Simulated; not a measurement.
# Single-point calculation, with input and output: In32Se31 (part 1 of 2)

In32Se31 (defect cell, 63 atoms in the cell), computed with DFT PBE, scalar-relativistic, plane waves, PAW, spin-polarised.

The structure derives from an entry of the Crystallography Open Database.

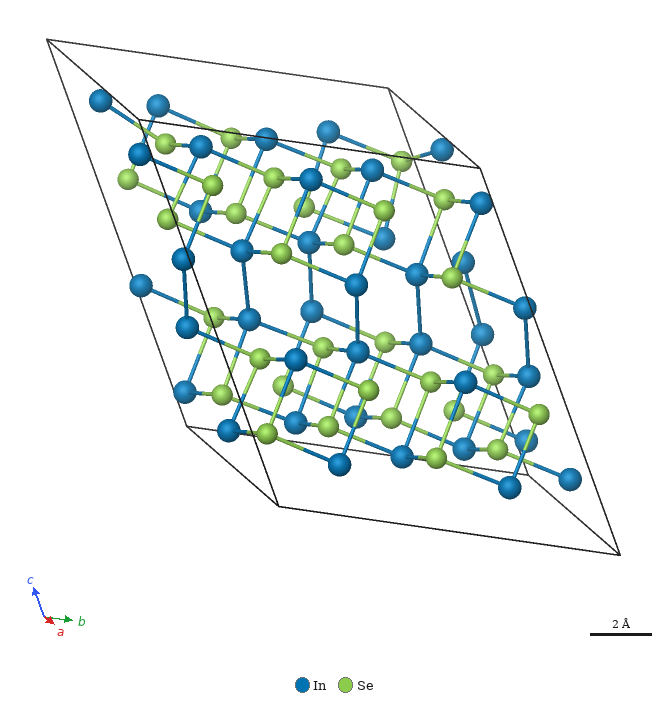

Fig. 1: The structure as given in the input (ball-and-stick view of the cell of the calculation, seen at an oblique angle). An atom can appear more than once, as a periodic image.

## Input
```yaml
crystal:
  lattice:
    - [3.19883, 8.22, -8.647305]
    - [-3.19883, 8.22, 8.647305]
    - [10.136391, -8.22, 4.323652]
  atoms:
    - { symbol: In, position: [0.6589964688, 0.7314708982, 0.8906833244] }
    - { symbol: In, position: [0.4100105012, 1.0181074303, 0.9281336604] }
    - { symbol: In, position: [0.1610571999, 0.9846185379, 0.3948797937] }
    - { symbol: In, position: [0.6496497749, 0.2300711962, 0.8858595895] }
    - { symbol: In, position: [0.4018252942, 0.4886396416, 0.8866394756] }
    - { symbol: In, position: [0.1557484616, 0.7361024806, 0.8857716807] }
    - { symbol: In, position: [0.8978071937, 0.984608254, 0.8866614916] }
    - { symbol: In, position: [0.1527292171, 0.4853735715, 0.3897038532] }
    - { symbol: In, position: [0.9101262983, 0.7334412461, 0.3950704263] }
    - { symbol: In, position: [0.6524467722, 0.9852830054, 0.3887417924] }
    - { symbol: In, position: [0.1473435685, 0.2412686541, 0.8888542613] }
    - { symbol: In, position: [0.9009513429, 0.4843131118, 0.8853598365] }
    - { symbol: In, position: [0.9030678618, 0.2359506366, 0.3887562688] }
    - { symbol: In, position: [0.654973242, 0.4846436521, 0.3892548207] }
    - { symbol: In, position: [0.4039994099, 0.7366983926, 0.3897688512] }
    - { symbol: In, position: [0.4042373379, 0.2339244624, 0.3892034724] }
    - { symbol: In, position: [0.8503768384, 0.7635424054, 0.1142881412] }
    - { symbol: In, position: [0.6093984832, 0.0060515128, 0.1158113914] }
    - { symbol: In, position: [0.3231814506, -0.0258225023, 0.6135590591] }
    - { symbol: In, position: [0.8444096287, 0.2646373912, 0.1091042583] }
    - { symbol: In, position: [0.5948582935, 0.5153470023, 0.1094032715] }
    - { symbol: In, position: [0.3440665169, 0.7642898747, 0.1090503286] }
    - { symbol: In, position: [0.0937297557, 0.0141360227, 0.1093475398] }
    - { symbol: In, position: [0.3476069054, 0.5154115573, 0.6118719261] }
    - { symbol: In, position: [0.1398350232, 0.7903896912, 0.6136020835] }
    - { symbol: In, position: [0.8439507072, 0.0121768415, 0.6081831105] }
    - { symbol: In, position: [0.3386733708, 0.2746505325, 0.1136775206] }
    - { symbol: In, position: [0.0936007466, 0.5144028334, 0.1083384512] }
    - { symbol: In, position: [0.0957815656, 0.2640168062, 0.6081694941] }
    - { symbol: In, position: [0.8559720958, 0.5153150816, 0.6076905599] }
    - { symbol: In, position: [0.5963389562, 0.7642046353, 0.6119446858] }
    - { symbol: In, position: [0.5921920128, 0.2515876785, 0.607639906] }
    - { symbol: Se, position: [0.0881883296, 0.077696909, 0.6660879148] }
    - { symbol: Se, position: [0.8458948754, 0.0751589541, 0.1653350598] }
    - { symbol: Se, position: [0.3376262748, 0.32444992, 0.660923056] }
    - { symbol: Se, position: [0.1002228363, 0.5882037362, 0.6613445405] }
    - { symbol: Se, position: [0.8363601462, 0.8231491955, 0.6609644202] }
    - { symbol: Se, position: [0.5729599789, 0.0610401985, 0.6613916324] }
    - { symbol: Se, position: [0.837280666, 0.5725462388, 0.1632501565] }
    - { symbol: Se, position: [0.5897876624, 0.8190466757, 0.1652905016] }
    - { symbol: Se, position: [0.3363728958, 0.0788265912, 0.1606244126] }
    - { symbol: Se, position: [0.8372821905, 0.3228858418, 0.660353276] }
    - { symbol: Se, position: [0.59073701, 0.5730844778, 0.6639183699] }
    - { symbol: Se, position: [0.5814294348, 0.3239137342, 0.1606330132] }
    - { symbol: Se, position: [0.3374811293, 0.5754632797, 0.1636229123] }
    - { symbol: Se, position: [0.0903485631, 0.8255705838, 0.1632388903] }
    - { symbol: Se, position: [0.0877770912, 0.3257721656, 0.1635497808] }
    - { symbol: Se, position: [0.160198678, 0.6749309321, 0.33546893] }
    - { symbol: Se, position: [0.9122051807, 0.9236504554, 0.3362564869] }
    - { symbol: Se, position: [0.6541825925, 0.9214028263, 0.8375733473] }
    - { symbol: Se, position: [0.1622351054, 0.1738585335, 0.3366126684] }
    - { symbol: Se, position: [0.9088499298, 0.4249273702, 0.3347216719] }
    - { symbol: Se, position: [0.6625273242, 0.6740725061, 0.3367101348] }
    - { symbol: Se, position: [0.4094047925, 0.9254967941, 0.3346733694] }
    - { symbol: Se, position: [0.6574818114, 0.4189985584, 0.8308611949] }
    - { symbol: Se, position: [0.4159692696, 0.6831923608, 0.8374671508] }
    - { symbol: Se, position: [0.1649421918, 0.9276269156, 0.8357022123] }
    - { symbol: Se, position: [0.6594536816, 0.1730872934, 0.3329328334] }
    - { symbol: Se, position: [0.4138218958, 0.4286023774, 0.3427814336] }
    - { symbol: Se, position: [0.4079910294, 0.1707996803, 0.8357555064] }
    - { symbol: Se, position: [0.1573381977, 0.4288120465, 0.8309592451] }
    - { symbol: Se, position: [0.9118028432, 0.673280342, 0.8309004927] }
    - { symbol: Se, position: [0.9019059101, 0.1734224852, 0.8309515512] }
magnetization:
  spin_polarized: true
basis:
  ecutwfc: 420
  fft_grid_basis: typed
kpoints:
  mp_grid: { grid: [1, 1, 1] }
hamiltonian:
  xc: pbe
  pseudopotentials: { kind: paw }
scf:
  occupations: { method: gaussian, width: 0.05 }
  n_extra_bands: 23
output:
  forces: true
  stress: false
  eigenvalues: true
  bader: false
  write_density: false
  volumetric_format: npy
  populations: true
  band_densities:
    - { e_range: [-1.19, -0.58] }
    - { e_range: [0.58, 1.19] }
    - { e_range: [-0.62, -0.56] }
    - { e_range: [-0.91, -0.85] }
    - { e_range: [1.81, 2.42] }
  dos:
    e_range: [-30, 8]
    de: 0.02
    method: { smearing: { sigma: 0.03, scheme: gaussian } }
    projected: { site_lists: { In: [In], Se: [Se] } }
checkpoint:
  read: start.run
  write: ck
  compress: false
  write_wavefunctions: false
  write_every: 100000
```

Launch command:
```bash
dft run input.yaml --threads 8 --pin off --max-ram 16384MiB --backend cpu --events-out ev --progress --plain --runs-dir out
```

## The program's output
```
Warning: checkpoint.read: spin seed differs: saved 99c1c129f051…, current 4c33a39904eb…; the loaded state replaces the seed-built initial guess (but the starting_ns of a DFT+U solve that opens without the state's occupation matrices), so the run may converge into the producing seed's basin, or, where the symmetry group that follows from this deck's starting moments and starting_ns does not hold the saved magnetisation, lose that magnetisation at its first build. Where atoms have moved since the state was saved, this difference can also decide whether moments are moved with them. A self-consistent run of this deck without the state starts from its starting moments and, under a DFT+U term, its starting_ns
scf.n_extra_bands = 23 over 456 filled bands (N_el = 912.0): the run solves 479 bands
Engine: dft, x86_64-unknown-linux-gnu
Pseudopotentials: kind: paw
Pseudopotential: In, paw, valence charge 13, recommended cutoff 420 eV (normal), In.paw
Pseudopotential: Se, paw, valence charge 16, recommended cutoff 420 eV (normal), Se.paw
Functional definition: PBE
  parameter kappa = 0.804
  parameter beta = 0.06672455060314922
  exchange = pbe_x(kappa = kappa, mu = beta*pi^2/3)
  correlation = pbe_c(beta = beta)
Crystal: 63 atoms, lattice volume = 1668.382 Å³
Basis set: ecut = 420 eV, 32573 PW (Γ), exchange–correlation on 180×180×192 points (8 copies of the dense FFT grid, shifted against one another)
Bands: 479, of which v1, the nominal top of the filled ones, is band 456 counted from 1 (455 counted from 0)
Symmetry: 1 space group operations
Space group: P1 (ITA 1), of the structure as read, at distance tolerance 1.2e-4 Å
k-points: 1
Non-local potential: In, projectors of the file, l = 0: 2, l = 1: 2, l = 2: 2, l = 3: 2
Non-local potential: Se, projectors of the file, l = 0: 2, l = 1: 2, l = 2: 3, l = 3: 1
PAW form: soft (Blöchl's): semilocal exchange-correlation on the pseudo side does not see the compensation charge
PAW one-centre angular grid: In, 590 points (default); XC on 64 Gauss nodes
PAW one-centre angular grid: Se, 590 points (default); XC on 64 Gauss nodes
Initial density: read from a saved state, or passed on in memory by an earlier SCF of this step, an earlier step, the calling program or the single point that the run made first
Stability of the state it starts from, as read at its close in the collinear treatment: not read negative (Ritz values of 1 − χ₀K, real part plus size of imaginary part, from 0.91 to 0.97, by its mixing steps under no symmetry); its run was given moments
Initial wavefunctions: pseudopotential atomic-orbital guess
Functional: x = pbe(κ = 0.804, μ = 0.2195149727645171), c = pbe(β = 0.06672455060314922)
iter 1 solved again at ethr=2.12e-7 eV; its pass at ethr=3.10e-3 eV (dr2=1.94e-3 eV) is discarded
SCF iter   1: F=—  HF=-348700.749366 eV  |F-HF|=—  |Δ(HF+E_count)|=         —  Δρ=8.61e-7 (↑8.52e-7 ↓8.61e-7)  dr2=2.95e-8  dr2_m=1.26e-10  M=0.000 μB ∫|m|=0.000 μB  β_m=0.30  ethr=2.12e-7  ⟨swp⟩=3.0  Hψ=5922  notcnv=0
eigensolver tolerance schedule: the retry pair's looser diagonalisation over-reported the residual by 65622.11 of it (diagonalisation noise at an unbounded share of the residual, at the tolerance the schedule requests for it); recorded, not acted on — ethr = c·dr2/N_el stays at c = 1.0e-1
preconditioner: auto → Resta (q_TF=auto, 2.467 Å⁻¹)  ε∞=4.5  [insulator: Δε(μ)=1.171 eV  Ē_g=11.915 eV  σ=0.050 eV  W_gap=1.00  n_scr=428 (ndim 8)  ℏωp=22.3 eV  f_vac=0.018  D(μ)=0.00/eV (n_scr^D=0)  ε∞_Penn≈4.5]
spin=Collinear: Resta preconditioning applied to the charge; magnetization (m = ρ↑ − ρ↓) channel mixes plain (no charge-response kernel on spin).
SCF iter   2: F=—  HF=-348700.749305 eV  |F-HF|=—  |Δ(HF+E_count)|=   6.08e-5  Δρ=3.21e-7 (↑3.14e-7 ↓3.21e-7)  dr2=6.44e-9  dr2_m=7.79e-11  M=0.000 μB ∫|m|=0.000 μB  β_m=0.28  ethr=3.23e-12  ⟨swp⟩=7.0  Hψ=5128  notcnv=0
SCF iter   3: F=-348700.749305 eV  HF=-348700.749305 eV  |F-HF|=2.39e-9  |Δ(HF+E_count)|=  3.49e-10  Δρ=2.38e-7 (↑2.34e-7 ↓2.38e-7)  dr2=3.98e-9  dr2_m=5.53e-11  M=0.000 μB ∫|m|=0.000 μB  ethr=1.00e-12  ⟨swp⟩=1.0  Hψ=1924  notcnv=0
SCF 1 converged in 3 iterations: F = -348700.749305 eV  dr2 = 3.98e-9
  greatest PAW one-centre occupation: 1.000 electrons in one spin orbital (limit 2), on the Se atom at site 33 (counted from 0), in its partial waves of l = 2
NSCF: frozen V_eff on 1 k-points
SCF converged after 3 iterations
Magnetization: 0.0000 μB (456.0000 up, 456.0000 down)
Absolute magnetization: 0.0000 μB (∫|ρ↑−ρ↓|, with the PAW one-centre terms)
Spin contamination: 0.0000 ħ² per cell (⟨S²⟩ above its minimum at these occupations)
Per-site moments (μB) at R_I (Å): [(2.2598811740508872e-7, 1.1020885873002648), (-3.0383895707546357e-7, 1.0851747381882746), (1.2531124085996775e-7, 1.1208278550287942), (-2.800620718294392e-8, 1.097592135555397), (1.1426956947742766e-7, 1.111577090071164), (-2.806071801145647e-8, 1.097405761980438), (1.1288685420739969e-7, 1.1115291729301546), (2.5104248470189895e-7, 1.105727240790003), (1.2641122336535484e-7, 1.1212260701049632), (-7.844200117227636e-9, 1.107416000635149), (7.530727948941015e-10, 1.105637777859977), (3.4644934431757604e-8, 1.1052401488485417), (-7.1027335515641425e-9, 1.1073520974652666), (-1.6073621279348793e-8, 1.1063651317470666), (2.5206518849895304e-7, 1.1057877309285233), (-1.6014586938173833e-8, 1.1062399119949047), (2.996454438467168e-8, 1.0930082372886811), (5.897308850617492e-8, 1.093579928359225), (-3.4527665063552845e-7, 1.1328479449800375), (-2.350042353797462e-8, 1.105116197187793), (2.1319226644063024e-8, 1.1056982977466572), (-2.27643202644408e-8, 1.1051677438272354), (2.224577647024306e-8, 1.105738085549017), (-2.2357789249275358e-7, 1.107717453078412), (-3.4330402875257e-7, 1.1332702057780581), (-1.8794560098959864e-8, 1.1039900250099886), (-1.0154588442365301e-9, 1.0976960111662768), (1.2812889391646808e-7, 1.1089037583921146), (-1.8810079418681894e-8, 1.1040014032403531), (-5.835720905929529e-9, 1.1045096875414282), (-2.2416733593010146e-7, 1.1077926020301605), (-6.389362495773228e-9, 1.1045441778364382), (8.173444864483895e-8, 1.105637777859977), (3.047979062254162e-8, 1.093579928359225), (5.216078432990103e-7, 1.107717453078412), (3.498900208059818e-7, 1.097405761980438), (5.221760489147773e-7, 1.1077926020301605), (3.483717003665809e-7, 1.097592135555397), (1.1867922338919837e-7, 1.108534659400817), (2.6334372470341804e-8, 1.0935943482565176), (1.3124020048107868e-7, 1.1062399119949047), (7.319401556867288e-8, 1.1052401488485417), (8.421455504787804e-7, 1.1020885873002648), (1.3037651658875216e-7, 1.1063651317470666), (1.5266641285968313e-7, 1.1057877309285233), (1.1828510907380794e-7, 1.108611740867661), (1.5147287754705808e-7, 1.105727240790003), (-1.928205434848469e-6, 1.1089037583921146), (1.0386122854982797e-7, 1.0930082372886811), (-1.7922710064825325e-6, 1.1108105536512802), (1.0335426956638527e-7, 1.105738085549017), (7.378266301244686e-8, 1.105116197187793), (1.0456862061329459e-7, 1.1056982977466572), (7.440998076876773e-8, 1.1051677438272354), (2.342536330480642e-8, 1.1045441778364382), (-1.7954775287587738e-6, 1.1107570765446162), (6.468863391168115e-7, 1.0851866698219594), (6.103616355316898e-8, 1.1022576319247954), (-1.3451114136684635e-8, 1.0976960111662768), (6.452979578504066e-7, 1.0851747381882746), (7.249887055619472e-8, 1.1040014032403531), (2.170892368311143e-8, 1.1045096875414282), (6.88688296542225e-8, 1.1039900250099886)]
Free energy (F): -348700.749305 eV
Harris-Foulkes:  -348700.749305 eV  (|F-HF|=2.39e-9)
Internal energy: -348700.749305 eV  (E = F + TS)
E sigma→0 (E₀):  -348700.749305 eV
Fermi energy:    8.870772 eV
--- Per-component energies (eV) ---
  E_band       = -13024.675376
  E_kinetic    = 11435.943293
  E_local      = -115931.217172  (includes V_loc(G=0)·N_el)
  E_nonlocal   = -6716.635360
  E_hartree    = 53658.144626
  E_xc         = -10122.356633
  E_vxc        = -6222.869917  (∫ρ·V_xc dr)
  E_paw        = -192199.588826  (= ΣΔE_a)
  E_vpaw       = -2906.162300  (= ΣTr[D̂ρ^β])
  E_aug_tail   = -0.017645  (compensation charges beyond the density's cutoff)
  E_ewald      = -88825.021589
  E_smearing   = -0.000000  (= −TS)
  E_closure    = 0.000000  (closes the sum)
  Σ components = -348700.749305   (vs F -348700.749305, Δ=0.00e0)
```

Run time: the run behind this (63 atoms in its input, 3 SCF iterations) took 67 s (wall time) on 8 threads of Intel Xeon Platinum 8488C (Sapphire Rapids), with a peak memory of 7.9 GiB. The host was shared with other jobs. The program was a development build.
